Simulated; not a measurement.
## Mn3AlC: parallel and opposed starts

Does Mn3AlC prefer parallel or opposed moments?

Program: an electronic-structure code. Level of theory: PBEsol; plane-wave spin-polarised DFT, collinear, default PAW files, self-consistent single point. Results are calculated unless marked as measured.

In doubt: warnings of the run leave room for a lower electronic state (step 3), so energies may not be the lowest and differences between runs may mislead.

**1. The starting structure**

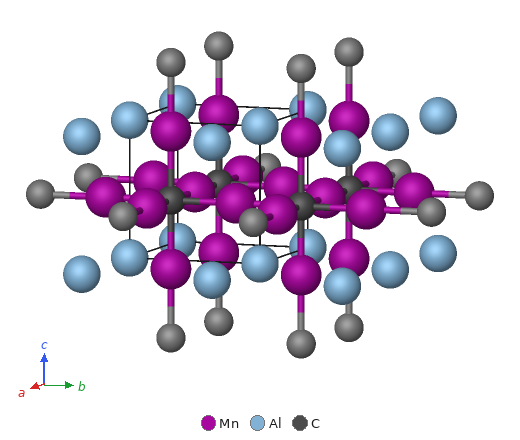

The starting structure, seen slightly off an axis (manganese purple, aluminium light blue, carbon dark grey). 2×2×1 cells are drawn. Some periodic images of atoms are drawn too.

**2. Start 1: ferro +++**

A self-consistent run from these starting moments shows which magnetic state they lead to.

All moments start parallel, the simplest order.

Input file input.yaml:

```yaml
crystal:
  lattice:
    - [3.96074753, 0.0, 0.0]
    - [0.0, 3.96074753, 0.0]
    - [0.0, 0.0, 3.96074753]
  atoms:
    - { symbol: Mn, position: [0.0, 0.5, 0.5], spin: 3.5 }
    - { symbol: Mn, position: [0.5, 0.5, 0.0], spin: 3.5 }
    - { symbol: Mn, position: [0.5, 0.0, 0.5], spin: 3.5 }
    - { symbol: Al, position: [0.0, 0.0, 0.0] }
    - { symbol: C, position: [0.5, 0.5, 0.5] }
magnetization:
  spin_polarized: true
kpoints:
  mp_grid: { grid: [8, 8, 8] }
hamiltonian:
  xc: pbesol
scf:
  occupations: { method: fermi_dirac, width: 0.15 }
checkpoint:
  write: ground.run
  compress: false
  write_wavefunctions: false
  write_every: 100000
output:
  write_density: true
  write_potential: true
  elf: true
  volumetric_format: npy
```

The run is started by

```console
> dft run input.yaml --threads 4 --pin off --max-ram 8192MiB --backend cpu --events-out ev --progress --plain --runs-dir out
```

Numbers of over 12 decimals in the logs are rounded to 6 here.

The program printed:

```text
band count auto-derived: 39 (N_el = 52.0; filled up to band 26; 38 by the electrons, moments and atoms)
Engine: dft, aarch64-unknown-linux-gnu
Pseudopotentials: kind: paw
Pseudopotential: Mn, paw, valence charge 15, recommended cutoff 420 eV (normal), Mn.paw
Pseudopotential: Al, paw, valence charge 3, recommended cutoff 420 eV (normal), Al.paw
Pseudopotential: C, paw, valence charge 4, recommended cutoff 420 eV (normal), C.paw
Functional definition: PBEsol
  exchange = pbesol_x
  correlation = pbesol_c
Crystal: 5 atoms, lattice volume = 62.134 Å³
Basis set: ecut = 420 eV, 1213 PW (Γ)
Bands: 39, of which v1, the nominal top of the filled ones, is band 26 counted from 1 (25 counted from 0)
Symmetry: 48 space group operations
Space group: Pm-3m (ITA 221), of the structure as read, at distance tolerance 4.0e-5 Å
Magnetic group: BNS 221.92 (UNI 1594), of the structure as read, at distance tolerance 4.0e-5 Å
k-points: 35 of 512
Non-local potential: Mn, projectors of the file, l = 0: 3, l = 1: 2, l = 2: 3, l = 3: 1
Non-local potential: Al, projectors of the file, l = 0: 2, l = 1: 2, l = 2: 1
Non-local potential: C, projectors of the file, l = 0: 2, l = 1: 2, l = 2: 1
PAW form: soft (Blöchl's): semilocal exchange-correlation on the pseudo side does not see the compensation charge
PAW frozen core: Mn, regenerated for the run's functional, and the local potential with it (the file was generated under x = pbe(κ = 0.804, μ = 0.219515), c = pbe(β = 0.066725))
PAW frozen core: Al, regenerated for the run's functional, and the local potential with it (the file was generated under x = pbe(κ = 0.804, μ = 0.219515), c = pbe(β = 0.066725))
PAW frozen core: C, regenerated for the run's functional, and the local potential with it (the file was generated under x = pbe(κ = 0.804, μ = 0.219515), c = pbe(β = 0.066725))
PAW one-centre angular grid: Mn, 590 points (default); XC on 64 Gauss nodes
PAW one-centre angular grid: Al, 110 points (default); XC on 64 Gauss nodes
PAW one-centre angular grid: C, 110 points (default); XC on 64 Gauss nodes
Initial density: superposition of atomic densities (chi_scale 0.1, normalization cell, long waves kept (reshape's long-wave potential 0.01 eV rms))
Starting moments: Σ|m| = 10.5 μB on 3 of 5 sites
Initial wavefunctions: pseudopotential atomic-orbital guess
Functional: x = pbesol(κ = 0.804, μ = 0.123457), c = pbesol(β = 0.046)
SCF iter   1: F=—  HF=-12378.890438 eV  |F-HF|=—  |Δ(HF+E_count)|=         —  Δρ=1.38e-1 (↑1.38e-1 ↓8.36e-2)  dr2=5.01e0  dr2_m=6.44e0  M=5.661 μB ∫|m|=6.206 μB  β_m=0.30  ethr=3.10e-3  ⟨swp⟩=6.1  Hψ=9471  notcnv=0
Mixer restart at iter 1: flushing history
preconditioner: auto → Kerker (q_TF=auto, 2.649 Å⁻¹)  [metal: Δε(μ)=0.011 eV  Ē_g=7.683 eV  σ=0.150 eV  W_gap=0.02  n_scr=18 (ndim 8)  ℏωp=24.9 eV  f_vac=0.000  D(μ)=5.41/eV (n_scr^D=80)]
spin=Collinear: Kerker preconditioning applied to the charge; magnetization (m = ρ↑ − ρ↓) channel mixes plain (no charge-response kernel on spin).
SCF iter   2: F=—  HF=-12376.359184 eV  |F-HF|=—  |Δ(HF+E_count)|=    2.53e0  Δρ=4.66e-2 (↑4.40e-2 ↓4.66e-2)  dr2=1.21e0  dr2_m=1.03e0  M=6.728 μB ∫|m|=7.378 μB  β_m=0.38  ethr=3.10e-3  ⟨swp⟩=2.9  Hψ=4850  notcnv=0  defer=56
SCF iter   3: F=—  HF=-12377.271478 eV  |F-HF|=—  |Δ(HF+E_count)|=   9.12e-1  Δρ=3.38e-2 (↑2.16e-2 ↓3.38e-2)  dr2=5.43e-1  dr2_m=3.92e-1  M=6.533 μB ∫|m|=7.273 μB  β_m=0.69  ethr=2.33e-3  ⟨swp⟩=2.3  Hψ=3377  notcnv=0  defer=56
SCF iter   4: F=—  HF=-12378.163741 eV  |F-HF|=—  |Δ(HF+E_count)|=   8.92e-1  Δρ=1.57e-2 (↑1.57e-2 ↓1.31e-2)  dr2=1.19e-1  dr2_m=1.03e-1  M=5.936 μB ∫|m|=6.749 μB  β_m=0.85  ethr=1.04e-3  ⟨swp⟩=3.4  Hψ=5530  notcnv=0  defer=67
SCF iter   5: F=—  HF=-12378.074330 eV  |F-HF|=—  |Δ(HF+E_count)|=         —  Δρ=5.78e-3 (↑5.78e-3 ↓3.69e-3)  dr2=1.25e-2  dr2_m=1.11e-2  M=5.837 μB ∫|m|=6.651 μB  β_m=0.85  ethr=2.30e-4  ⟨swp⟩=2.0  Hψ=4544  notcnv=0  defer=68
Mixer restart at iter 5: flushing history
SCF iter   6: F=—  HF=-12378.084759 eV  |F-HF|=—  |Δ(HF+E_count)|=   1.04e-2  Δρ=4.56e-3 (↑4.56e-3 ↓1.47e-3)  dr2=6.26e-3  dr2_m=4.59e-3  M=5.772 μB ∫|m|=6.574 μB  β_m=0.92  ethr=2.41e-5  ⟨swp⟩=1.7  Hψ=3255  notcnv=0  defer=68
SCF iter   7: F=—  HF=-12378.089635 eV  |F-HF|=—  |Δ(HF+E_count)|=   4.88e-3  Δρ=5.95e-3 (↑5.95e-3 ↓1.36e-3)  dr2=1.03e-2  dr2_m=6.69e-3  M=5.838 μB ∫|m|=6.643 μB  β_m=0.65  ethr=1.20e-5  ⟨swp⟩=2.0  Hψ=5337  notcnv=0  defer=74
SCF iter   8: F=—  HF=-12378.086148 eV  |F-HF|=—  |Δ(HF+E_count)|=   3.49e-3  Δρ=2.55e-4 (↑2.55e-4 ↓2.39e-4)  dr2=1.33e-4  dr2_m=7.17e-7  M=5.782 μB ∫|m|=6.581 μB  β_m=0.80  ethr=1.20e-5  ⟨swp⟩=2.0  Hψ=4978  notcnv=0  defer=68
SCF iter   9: F=—  HF=-12378.086153 eV  |F-HF|=—  |Δ(HF+E_count)|=   4.60e-6  Δρ=1.45e-4 (↑1.45e-4 ↓7.09e-5)  dr2=2.08e-5  dr2_m=1.68e-6  M=5.786 μB ∫|m|=6.586 μB  β_m=0.90  ethr=2.55e-7  ⟨swp⟩=2.0  Hψ=3819  notcnv=0  defer=68
SCF iter  10: F=—  HF=-12378.086145 eV  |F-HF|=—  |Δ(HF+E_count)|=   7.41e-6  Δρ=2.47e-5 (↑1.59e-5 ↓2.47e-5)  dr2=8.28e-7  dr2_m=4.75e-8  M=5.784 μB ∫|m|=6.584 μB  β_m=0.95  ethr=4.00e-8  ⟨swp⟩=2.1  Hψ=3593  notcnv=0  defer=68
SCF iter  11: F=—  HF=-12378.086146 eV  |F-HF|=—  |Δ(HF+E_count)|=   3.61e-7  Δρ=1.53e-5 (↑1.44e-5 ↓1.53e-5)  dr2=1.19e-7  dr2_m=1.05e-7  M=5.785 μB ∫|m|=6.585 μB  β_m=0.98  ethr=1.59e-9  ⟨swp⟩=2.0  Hψ=3515  notcnv=0  defer=68
SCF iter  12: F=—  HF=-12378.086145 eV  |F-HF|=—  |Δ(HF+E_count)|=   3.35e-8  Δρ=1.14e-5 (↑1.14e-5 ↓3.33e-6)  dr2=4.66e-8  dr2_m=2.61e-8  M=5.785 μB ∫|m|=6.585 μB  β_m=0.99  ethr=2.29e-10  ⟨swp⟩=2.0  Hψ=3668  notcnv=0  defer=68
SCF iter  13: F=-12378.086145 eV  HF=-12378.086145 eV  |F-HF|=6.38e-10  |Δ(HF+E_count)|=   1.10e-8  Δρ=6.89e-7 (↑4.02e-7 ↓6.89e-7)  dr2=8.73e-10  dr2_m=2.16e-11  M=5.785 μB ∫|m|=6.585 μB  ethr=8.97e-11  ⟨swp⟩=5.2  Hψ=8102  notcnv=0
SCF 1 converged in 13 iterations: F = -12378.086145 eV  dr2 = 8.73e-10
  greatest PAW one-centre occupation: 1.000 electrons in one spin orbital (limit 2), on the Mn atom at site 1 (counted from 0), in its partial waves of l = 1
SCF converged after 13 iterations
Magnetization: 5.7853 μB (28.8927 up, 23.1073 down)
Absolute magnetization: 6.5852 μB (∫|ρ↑−ρ↓|, with the PAW one-centre terms)
Spin contamination: 0.1286 ħ² per cell (⟨S²⟩ above its minimum at these occupations)
Per-site moments (μB) at R_I (Å): [(1.793251, 0.816904), (1.793251, 0.816904), (1.793251, 0.816904), (-0.130207, 1.155277), (-0.166951, 0.816904)]
Free energy (F): -12378.086145 eV
Harris-Foulkes:  -12378.086145 eV  (|F-HF|=6.38e-10)
Internal energy: -12377.716379 eV  (E = F + TS)
E sigma→0 (E₀):  -12377.901262 eV
Entropy (-TS):   -0.369767 eV (-73.953 meV/atom)
Fermi energy:    13.449528 eV
--- Per-component energies (eV) ---
  E_band       = -728.441440
  E_kinetic    = 1026.003207
  E_local      = -6825.070920  (includes V_loc(G=0)·N_el)
  E_nonlocal   = 763.115291
  E_hartree    = 2866.413821
  E_xc         = -425.664932
  E_vxc        = -523.779371  (∫ρ·V_xc dr)
  E_paw        = -4359.537165  (= ΣΔE_a)
  E_vpaw       = -901.540086  (= ΣTr[D̂ρ^β])
  E_aug_tail   = -0.000025  (compensation charges beyond the density's cutoff)
  E_ewald      = -5423.524847
  E_core_change = 0.549190  (= ΣΔE_core)
  E_smearing   = -0.369767  (= −TS)
  E_closure    = 0.000000  (closes the sum)
  Σ components = -12378.086145   (vs F -12378.086145, Δ=0.00e0)
--- Band table (eV; the first three rows and the last of 70) ---
  k-point 0 ↑: bands = [... 22 lower, 12.1208, 12.1208, 12.1208, 12.4728, 12.4728, 13.3061, 13.4945, 13.4945, ... 9 higher]
  k-point 1 ↑: bands = [... 22 lower, 12.0750, 12.1601, 12.1601, 12.4692, 12.4758, 13.2380, 13.4946, 13.5847, ... 9 higher]
  k-point 2 ↑: bands = [... 22 lower, 11.9556, 12.1916, 12.2221, 12.2221, 12.4786, 13.0439, 13.4950, 13.8436, ... 9 higher]
  k-point 34 ↓: bands = [... 22 lower, 12.8625, 13.3263, 13.3263, 13.3263, 14.6760, 14.6760, 15.3186, 15.3186, ... 9 higher]
```

Run time: 6.7 s. Hardware: 4 threads of Arm Neoverse V1, shared host; peak memory 0.54 GiB; 22 s of CPU time.

Site moment by atom:

```tsv
atom	site moment (μB)
Mn1	1.79
Mn2	1.79
Mn3	1.79
Al4	-0.13
C5	-0.17
```

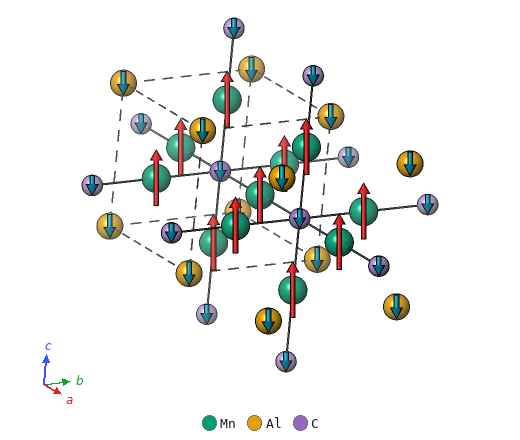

Site moment as arrows, the longest 1.79 μB. Up and down stand for the sign. Arrows give size and sign along the axis of quantisation, drawn up and down the page. Each arrow also spans its atom, so small moments look longer than they are. The two directions have two colours. 2×1×1 cells are drawn. Some periodic images of atoms are drawn too.

The run ends ferromagnetic, with moments up to 1.79 μB.

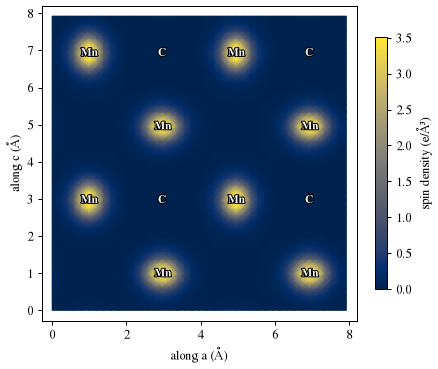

Spin density in the ac plane at fractional y = 0.500, with atoms of Mn and C within 0.2 Å of it. The map starts off the cell's origin, so that atoms lie inside it.

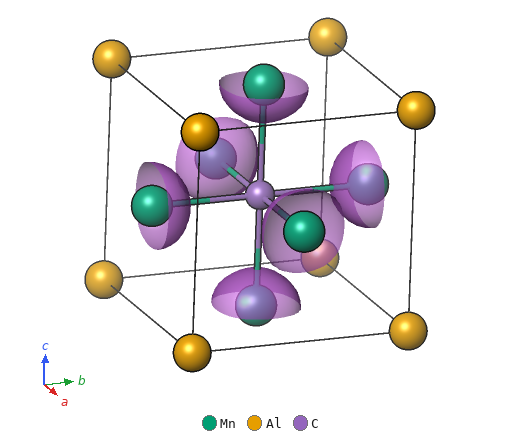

Surface of spin density = 0.31 e/Å³, which holds about 70 % of the integral of its size.

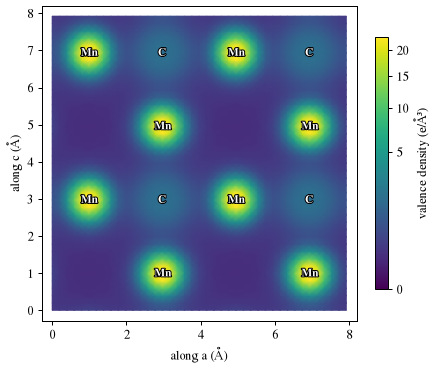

Valence density in the ac plane at fractional y = 0.500, with atoms of Mn and C within 0.2 Å of it. It is the smooth field of the valence electrons, not physical close to the nuclei. The map starts off the cell's origin, so that atoms lie inside it. The colour scale is stretched toward low values.

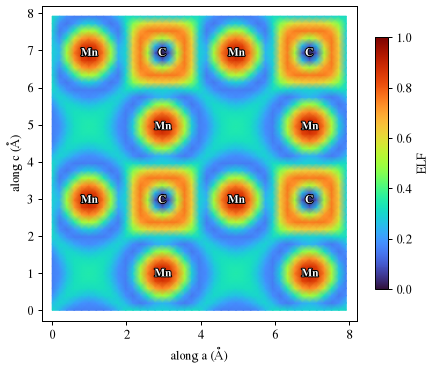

ELF in the ac plane at fractional y = 0.500, with atoms of Mn and C within 0.2 Å of it. It is the smooth field of the valence electrons, not physical close to the nuclei. The map starts off the cell's origin, so that atoms lie inside it.

**3. Order 2, typed as ferri ++−**

Opposed moments come next; the k mesh has the same density, so that energies compare.

input.yaml, the sections that differ from step 2:

```yaml
crystal:
  lattice:
    - [3.96074753, 0.0, 0.0]
    - [0.0, 3.96074753, 0.0]
    - [0.0, 0.0, 3.96074753]
  atoms:
    - { symbol: Mn, position: [0.0, 0.5, 0.5], spin: 3.5 }
    - { symbol: Mn, position: [0.5, 0.5, 0.0], spin: 3.5 }
    - { symbol: Mn, position: [0.5, 0.0, 0.5], spin: -3.5 }
    - { symbol: Al, position: [0.0, 0.0, 0.0] }
    - { symbol: C, position: [0.5, 0.5, 0.5] }
# magnetization, kpoints, hamiltonian, scf, checkpoint: as in step 2
# output: removed
```

The program printed:

```text
[...]
Crystal: 5 atoms, lattice volume = 62.134 Å³
Basis set: ecut = 420 eV, 1213 PW (Γ)
Bands: 39, of which v1, the nominal top of the filled ones, is band 26 counted from 1 (25 counted from 0)
Symmetry: 16 space group operations
[...]
k-points: 75 of 512
[...]
Starting moments: Σ|m| = 10.5 μB on 3 of 5 sites
[...]
SCF iter   1: F=—  HF=-12379.096878 eV  |F-HF|=—  |Δ(HF+E_count)|=         —  Δρ=1.26e-1 (↑1.26e-1 ↓9.43e-2)  dr2=5.58e0  dr2_m=6.02e0  M=1.259 μB ∫|m|=6.472 μB  β_m=0.30  ethr=3.10e-3  ⟨swp⟩=5.6  Hψ=20165  notcnv=0  defer=13
[...]
SCF iter  14: F=-12377.970238 eV  HF=-12377.970238 eV  |F-HF|=3.79e-9  |Δ(HF+E_count)|=   3.65e-9  Δρ=1.43e-6 (↑1.36e-6 ↓1.43e-6)  dr2=4.14e-9  dr2_m=2.70e-10  M=0.714 μB ∫|m|=5.930 μB  ethr=1.52e-10  ⟨swp⟩=1.0  Hψ=13901  notcnv=0
SCF 1 converged in 14 iterations: F = -12377.970238 eV  dr2 = 4.14e-9
[...]
WARN: an SCF from ferromagnetic starting moments (3.50, 3.50, 3.50, 0.00, 0.00 Bohr magnetons, atom by atom) was not made, by what the run has read of turns of its moments that order reads lower: the deck asks for what bars it, or types moments that do (magnetization.spin_polarized, in the input reference, names some of the keys), or the run goes by scf.lower_state_search: light, the default, which as a rule tries one only behind a close that has lost an order of both signs, or on which an open d or half-filled 4f shell of a PAW file has lost a moment that was set nearer to Hund's than to what is left; [rest of the remark cut]
SCF converged after 14 iterations
Magnetization: 0.7143 μB (26.3572 up, 25.6428 down)
Absolute magnetization: 5.9316 μB (∫|ρ↑−ρ↓|, with the PAW one-centre terms)
[...]
Per-site moments (μB) at R_I (Å): [(1.389349, 0.816904), (1.389349, 0.816904), (-2.072016, 0.816904), (-0.034686, 1.155277), (-0.029313, 0.816904)]
Free energy (F): -12377.970238 eV
[...]
Internal energy: -12377.592252 eV  (E = F + TS)
E sigma→0 (E₀):  -12377.781245 eV
Entropy (-TS):   -0.377986 eV (-75.597 meV/atom)
Fermi energy:    13.379338 eV
[...]
```

It took 10 s on 4 threads; peak memory 0.66 GiB; 39 s of CPU time.

Site moment by atom:

```tsv
atom	site moment (μB)
Mn1	1.39
Mn2	1.39
Mn3	-2.07
Al4	-0.03
C5	-0.03
```

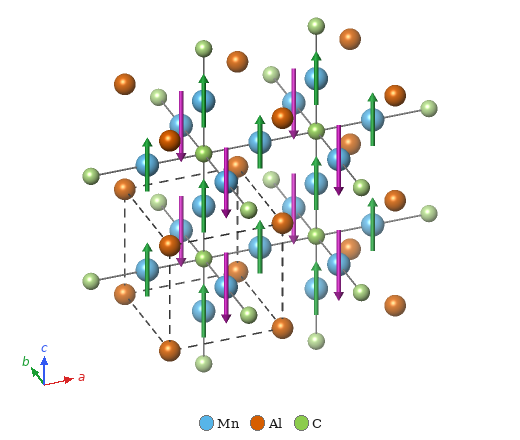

Site moment as arrows, the longest 2.07 μB. Up and down stand for the sign. Arrows give size and sign along the axis of quantisation, drawn up and down the page. The two directions have two colours. 2×1×2 cells are drawn. Some periodic images of atoms are drawn too.

The run ends ferrimagnetic, with moments up to 2.07 μB, 23.2 meV an atom above the first run in free energy.

(Part 1 of 2 ends here.)

[Logs and program files are shortened in this print: banners, set-up blocks, solver, clock and traceback lines can be left out without a mark of their own.]

[Logs are printed without paths, hosts, clocks, repeated set-up lines and the standing remarks that a program may print on its own settings, such as how far it seeks lower states.]

[Hosts, paths, dates, database ids (printed as entryN), source tags and the programs' standing remarks are cut or masked in the printed files.]

[Where a cell is said to come from a database of computed structures, the database is the Materials Project.]
